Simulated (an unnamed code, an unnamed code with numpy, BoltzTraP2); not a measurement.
# Band extrema and thermoelectric coefficients of VO2F, part 4 of 4

Wanted: the gap, valleys, effective masses and constant-relaxation-time transport of VO2F.

unnamed code; DFT PBEsol, scalar-relativistic, plane waves, PAW.

So far, hole density-of-states mass at 300 K (m_e): step 10 (transport from the interpolated bands) 8.29.

## (11) BoltzTraP2

A public code on the same bands checks the own sums.

This step: DFT PBEsol, scalar-relativistic, plane waves, PAW; rigid bands, constant relaxation time (BoltzTraP2 26.3.1).

On the command line:

```
$ btp2 -vv -n 2 interpolate -m 5 -e -0.12 -E 0.12 boltztrap.boltztrap
$ btp2 -vv -n 2 integrate interpolation.bt2 300:801:250
```

Numbers of over 12 decimals in the logs are rounded to 6 here.

The program printed:

```text
[... loader messages cut ...]
INFO    │ successfully loaded a VASP calculation
INFO    │ Fermi energy: 0.068524
INFO    │ Number of independent second-order linear response tensors: 4
INFO    │ Nvalence (before BANDANA) = 32.0
INFO    │ BANDANA output
INFO    │ 12 -0.075668 -0.031360 True
INFO    │ 13 -0.048040 -0.020397 True
INFO    │ 14 -0.033819 -0.013963 True
INFO    │ 15 -0.017723 0.020250 True
INFO    │ 16 0.116364 0.147965 True
INFO    │ 17 0.127195 0.163077 True
INFO    │ 18 0.171747 0.218333 True
INFO    │ 19 0.185996 0.241128 True
INFO    │ Nvalence (after BANDANA chops off low and high lying bands) = 8.0
INFO    │ there are 227 irreducible k points in the input
INFO    │ 1135 irreducible k points have been requested
INFO    │ 4 unique rotations
INFO    │ 4540 total k points in the sphere
INFO    │ 1170 irreducible k points have been generated
INFO    │ the interpolation took 0.053 s
INFO    │ about to save the results to <dir>
INFO    │ saving the results took 0.0247 s
INFO    │ successfully loaded a BT2 calculation
INFO    │ Fermi energy: 0.068524
INFO    │ sucessfully loaded interpolation.bt2
INFO    │ rebuilding the bands took 0.104 s
INFO    │ computing the DOS took 0.0416 s
INFO    │ smoothing the DOS took 0.000392 s
INFO    │ Temperatures: [300. 550. 800.]
INFO    │ Fermi level from DFT: 0.068524
INFO    │ Refined Fermi level: 0.068597
INFO    │ Intrinsic chemical potential for each T: [0.06859661 0.06859661 0.06859661]
INFO    │ Chemical potentials: [-5.21888077e-02 -5.17142088e-02 -5.12396099e-02 -5.07650110e-02
INFO    │  ...
INFO    │ computing the FD moments took 0.111 s
INFO    │ trace output file: interpolation.trace
INFO    │ conductivity/seebeck output file: interpolation.condtens
INFO    │ Hall coefficient output file: interpolation.halltens
INFO    │ JSON output file: interpolation.btj
```

Wall time 2.4 s (2 threads of Intel Xeon 6975P-C (Granite Rapids), shared host); peak memory 0.56 GiB; 2.5 s of CPU time.

Resolved: 1.6 or more steps of the interpolation mesh to the thermal or Fermi wavevector, and some 400 points in the thermal shell; interpolated between the rows of .condtens and .halltens to the stated doping. Transport, by row:

| T (K) | doping (cm^-3, + holes) | mu - E_VBM (eV) | S x (uV/K) | S y (uV/K) | S z (uV/K) | sigma/tau x (1/(Ω m s)) | sigma/tau y (1/(Ω m s)) | sigma/tau z (1/(Ω m s)) | kappa_e/tau x (W/(m K s)) | kappa_e/tau y (W/(m K s)) | kappa_e/tau z (W/(m K s)) | R_H xyz, B along z (cm³/C) | resolved by the mesh |
| --- | --- | --- | --- | --- | --- | --- | --- | --- | --- | --- | --- | --- | --- |
| 300 | -1.00e21 | 2.678 | -73.4 | -80.6 | -74.6 | 1.12e18 | 3.60e19 | 5.48e18 | 5.71e12 | 2.17e14 | 2.79e13 | -0.00235 | no |
| 300 | -3.00e20 | 2.615 | -172.9 | -187.6 | -166.6 | 3.96e17 | 1.11e19 | 1.95e18 | 1.69e12 | 5.37e13 | 8.29e12 | -0.00776 | no |
| 300 | -1.00e20 | 2.578 | -258.4 | -274.9 | -258.4 | 1.37e17 | 3.72e18 | 6.76e17 | 5.50e11 | 1.87e13 | 2.68e12 | -0.0239 | no |
| 300 | -3.00e19 | 2.544 | -358.2 | -374.6 | -361.1 | 4.19e16 | 1.14e18 | 2.06e17 | 1.63e11 | 5.70e12 | 7.97e11 | -0.0793 | no |
| 300 | -1.00e19 | 2.515 | -451.7 | -468 | -455.5 | 1.40e16 | 3.81e17 | 6.90e16 | 5.43e10 | 1.91e12 | 2.65e11 | -0.237 | no |
| 300 | -1.00e18 | 2.455 | -649.6 | -665.8 | -653.8 | 1.41e15 | 3.82e16 | 6.91e15 | 5.42e9 | 1.90e11 | 2.64e10 | -2.37 | no |
| 300 | 1.00e18 | 0.1656 | 694.8 | 732.7 | 713.4 | 3.48e15 | 1.23e16 | 1.78e16 | 1.66e10 | 4.72e10 | 8.48e10 | 6.52 | yes |
| 300 | 1.00e19 | 0.1059 | 496.7 | 534.3 | 515.1 | 3.48e16 | 1.23e17 | 1.78e17 | 1.67e11 | 4.73e11 | 8.53e11 | 0.652 | yes |
| 300 | 3.00e19 | 0.0771 | 402.6 | 439.5 | 420.6 | 1.04e17 | 3.70e17 | 5.33e17 | 5.02e11 | 1.42e12 | 2.57e12 | 0.217 | yes |
| 300 | 1.00e20 | 0.0447 | 300.6 | 335.5 | 317.4 | 3.48e17 | 1.24e18 | 1.78e18 | 1.69e12 | 4.78e12 | 8.62e12 | 0.0646 | yes |
| 300 | 3.00e20 | 0.0124 | 211 | 240 | 224.5 | 1.04e18 | 3.70e18 | 5.34e18 | 5.19e12 | 1.47e13 | 2.65e13 | 0.0211 | yes |
| 300 | 1.00e21 | -0.0326 | 122.9 | 134.9 | 131.2 | 3.46e18 | 1.20e19 | 1.77e19 | 1.90e13 | 5.30e13 | 9.71e13 | 0.00594 | no |
| 550 | -1.00e21 | 2.662 | -127 | -149.5 | -114.1 | 9.23e17 | 3.38e19 | 4.52e18 | 6.36e12 | 3.70e14 | 3.08e13 | -0.0028 | yes |
| 550 | -3.00e20 | 2.58 | -224.8 | -244.6 | -215.2 | 3.22e17 | 1.06e19 | 1.58e18 | 1.94e12 | 1.01e14 | 9.42e12 | -0.0086 | yes |
| 550 | -1.00e20 | 2.521 | -317.6 | -337.4 | -309.3 | 1.12e17 | 3.55e18 | 5.49e17 | 6.45e11 | 3.29e13 | 3.13e12 | -0.0255 | yes |
| 550 | -3.00e19 | 2.461 | -420.6 | -440.4 | -412.9 | 3.40e16 | 1.07e18 | 1.67e17 | 1.93e11 | 9.78e12 | 9.37e11 | -0.0846 | yes |
| 550 | -1.00e19 | 2.408 | -515 | -534.8 | -507.5 | 1.14e16 | 3.57e17 | 5.59e16 | 6.43e10 | 3.25e12 | 3.12e11 | -0.254 | yes |
| 550 | -1.00e18 | 2.299 | -713.3 | -733.1 | -705.8 | 1.14e15 | 3.57e16 | 5.60e15 | 6.39e9 | 3.24e11 | 3.10e10 | -2.54 | yes |
| 550 | 1.00e18 | 0.3382 | 769.2 | 774.8 | 780.3 | 3.42e15 | 1.08e16 | 1.75e16 | 2.82e10 | 6.30e10 | 1.44e11 | 6.11 | yes |
| 550 | 1.00e19 | 0.2289 | 571 | 576.4 | 582.1 | 3.42e16 | 1.08e17 | 1.75e17 | 2.83e11 | 6.31e11 | 1.45e12 | 0.61 | yes |
| 550 | 3.00e19 | 0.1765 | 476.6 | 481.6 | 487.5 | 1.02e17 | 3.23e17 | 5.24e17 | 8.52e11 | 1.89e12 | 4.36e12 | 0.203 | yes |
| 550 | 1.00e20 | 0.1182 | 373.7 | 377.7 | 384.3 | 3.42e17 | 1.07e18 | 1.75e18 | 2.85e12 | 6.33e12 | 1.46e13 | 0.0606 | yes |
| 550 | 3.00e20 | 0.0628 | 281.3 | 282.6 | 291.1 | 1.02e18 | 3.18e18 | 5.24e18 | 8.66e12 | 1.92e13 | 4.43e13 | 0.0199 | yes |
| 550 | 1.00e21 | -0.0061 | 185.2 | 177.9 | 193.1 | 3.39e18 | 1.01e19 | 1.74e19 | 2.99e13 | 6.54e13 | 1.53e14 | 0.00567 | yes |
| 800 | -1.00e21 | 2.634 | -159.7 | -194 | -144.3 | 7.48e17 | 3.24e19 | 3.65e18 | 7.33e12 | 4.86e14 | 3.55e13 | -0.00307 | yes |
| 800 | -3.00e20 | 2.53 | -259.8 | -290.7 | -246.5 | 2.58e17 | 1.00e19 | 1.26e18 | 2.17e12 | 1.42e14 | 1.05e13 | -0.00961 | yes |
| 800 | -1.00e20 | 2.448 | -353.5 | -383.5 | -340.9 | 8.93e16 | 3.36e18 | 4.37e17 | 7.20e11 | 4.67e13 | 3.49e12 | -0.0284 | yes |
| 800 | -3.00e19 | 2.363 | -456.9 | -486.7 | -444.6 | 2.71e16 | 1.01e18 | 1.33e17 | 2.16e11 | 1.39e13 | 1.05e12 | -0.0941 | yes |
| 800 | -1.00e19 | 2.287 | -551.5 | -581.2 | -539.2 | 9.08e15 | 3.38e17 | 4.45e16 | 7.18e10 | 4.64e12 | 3.48e11 | -0.282 | yes |
| 800 | -1.00e18 | 2.128 | -749.9 | -779.5 | -737.6 | 9.09e14 | 3.38e16 | 4.45e15 | 7.17e9 | 4.63e11 | 3.47e10 | -2.82 | yes |
| 800 | 1.00e18 | 0.5224 | 816.1 | 797.9 | 821.3 | 3.34e15 | 9.24e15 | 1.71e16 | 3.66e10 | 6.39e10 | 1.87e11 | 5.48 | yes |
| 800 | 1.00e19 | 0.3636 | 618.1 | 599.5 | 623.1 | 3.34e16 | 9.24e16 | 1.71e17 | 3.68e11 | 6.41e11 | 1.88e12 | 0.547 | yes |
| 800 | 3.00e19 | 0.2875 | 523.6 | 504.8 | 528.5 | 1.00e17 | 2.77e17 | 5.12e17 | 1.11e12 | 1.92e12 | 5.65e12 | 0.182 | yes |
| 800 | 1.00e20 | 0.2034 | 420.4 | 400.9 | 425.1 | 3.34e17 | 9.18e17 | 1.71e18 | 3.69e12 | 6.41e12 | 1.89e13 | 0.0543 | yes |
| 800 | 3.00e20 | 0.1246 | 327.2 | 305.8 | 331.4 | 9.99e17 | 2.72e18 | 5.11e18 | 1.11e13 | 1.93e13 | 5.70e13 | 0.0178 | yes |
| 800 | 1.00e21 | 0.0305 | 228.5 | 200.6 | 230.9 | 3.31e18 | 8.65e18 | 1.69e19 | 3.79e13 | 6.43e13 | 1.94e14 | 0.00498 | yes |

Where its mesh resolves the carriers it lies within 1 µV/K of the own sums, in the mean over directions.

## (12) Transport again, with the gap or the interpolation changed

Another number of star functions tests whether the interpolation has settled.

This step: DFT PBEsol, scalar-relativistic, plane waves, PAW (unnamed code with numpy post-processing).

Mean of the diagonal. Table of Seebeck coefficient by n-type doping:

| n-type doping (cm^-3) | 300 K (μV/K) | 600 K (μV/K) | 900 K (μV/K) |
| --- | --- | --- | --- |
| 1.0e17 | -858 | -925 | -967 |
| 1.0e18 | -659 | -726 | -768 |
| 3.0e18 | -564 | -632 | -674 |
| 1.0e19 | -461 | -528 | -570 |
| 3.0e19 | -366 | -433 | -476 |
| 1.0e20 | -264 | -330 | -372 |
| 3.0e20 | -172 | -237 | -278 |
| 1.0e21 | -82.7 | -138 | -178 |

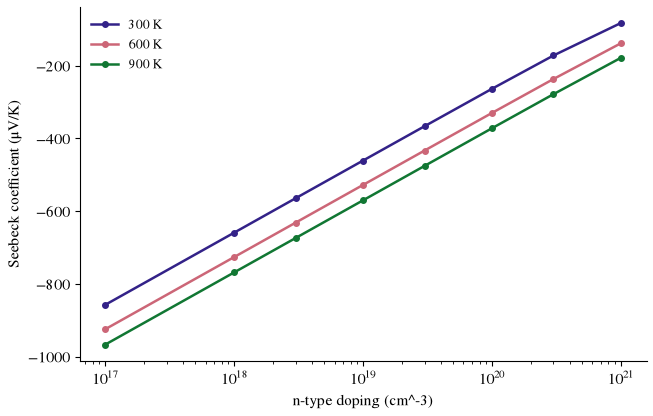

Seebeck coefficient against n-type doping.

Mean of the diagonal. The Seebeck coefficient by p-type doping:

| p-type doping (cm^-3) | 300 K (μV/K) | 600 K (μV/K) | 900 K (μV/K) |
| --- | --- | --- | --- |
| 1.0e17 | 913 | 982 | 1022 |
| 1.0e18 | 714 | 784 | 823 |
| 3.0e18 | 620 | 689 | 729 |
| 1.0e19 | 516 | 586 | 625 |
| 3.0e19 | 421 | 491 | 530 |
| 1.0e20 | 318 | 388 | 427 |
| 3.0e20 | 225 | 294 | 333 |
| 1.0e21 | 130 | 194 | 231 |

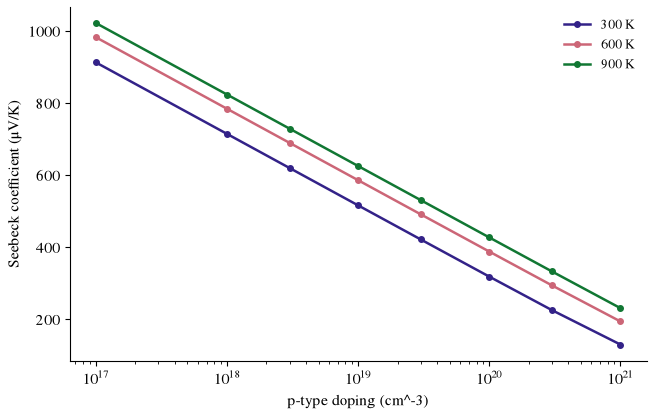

Seebeck coefficient against p-type doping.

Settings: bands on 10×10×8 points, 505 star functions (2 a point), sums on 48×48×40; no shift of the gap.

For p-type 1e18 cm⁻³ at 900 K the Seebeck coefficient goes from 823 to 823 µV/K.

## (13) Results

```
gap                                                      : 2.602 eV, indirect
valence-band maximum                                     : k = (0.12, -0.12, -0.5)
conduction-band minimum                                  : V
electron masses (mₑ)                                     : 0.647, 2.68, 48.8
electron valleys                                         : 2
hole valleys                                             : 2
hole masses along [100], from the top branch down (mₑ)   : 7.78
hole masses along [001], from the top branch down (mₑ)   : 1.57
Seebeck coefficient at 300 K, n-type 1e19 cm⁻³ (x, y, z) : -456, -472, -455 µV/K
Seebeck coefficient at 300 K, p-type 1e19 cm⁻³ (x, y, z) : 498, 530, 520 µV/K
```

VO2F has an indirect gap of 2.60 eV at this level, from k = (0.12, -0.12, -0.5) to V, with conductivity masses of 1.6 mₑ (from the curvature) for electrons and 2.5 mₑ (thermal average) for holes. The conduction valley is strongly anisotropic: its heaviest mass is 75 times its lightest. At 1e20 cm⁻³ and 300 K the power factor over τ is about equal for electrons and holes. BoltzTraP2 and the finer own interpolation differ by 1 µV/K in the median over 5 shared points, 1 at most. Between 1e17 and 1e18 cm⁻³ the Seebeck coefficient of holes falls by 198 µV/K, the (k/e) ln 10 = 198 µV/K a decade of a non-degenerate gas. At 300 K and 1e18 cm⁻³ the holes give a Lorenz number of 1.47e-8 V²/K², against 1.86e-8 for one parabolic band: bands that are flat along one direction or narrow against kT pull it down (1.49e-8 in two dimensions). At 300 K and 1e18 cm⁻³ the electrons give a Lorenz number of 1.48e-8 V²/K², against 1.86e-8 for one parabolic band: bands that are flat along one direction or narrow against kT pull it down (1.49e-8 in two dimensions). Semilocal functionals usually give gaps that are too small, and light masses that are too light along with them. The run has no spin, although the cell holds d or f elements that can carry moments. Heavy hole masses rest on level differences of a few meV, which the changing plane-wave count disturbs at this cutoff; they can be off by a quarter.

[Launcher and loader lines and one remark on files are left out of these logs.]

[Logs are printed without paths, hosts, clocks, repeated set-up lines and the standing remarks that a program may print on its own settings, such as how far it seeks lower states.]

[Hosts, paths, dates, database ids (printed as entryN), source tags and the programs' standing remarks are cut or masked in the printed files.]
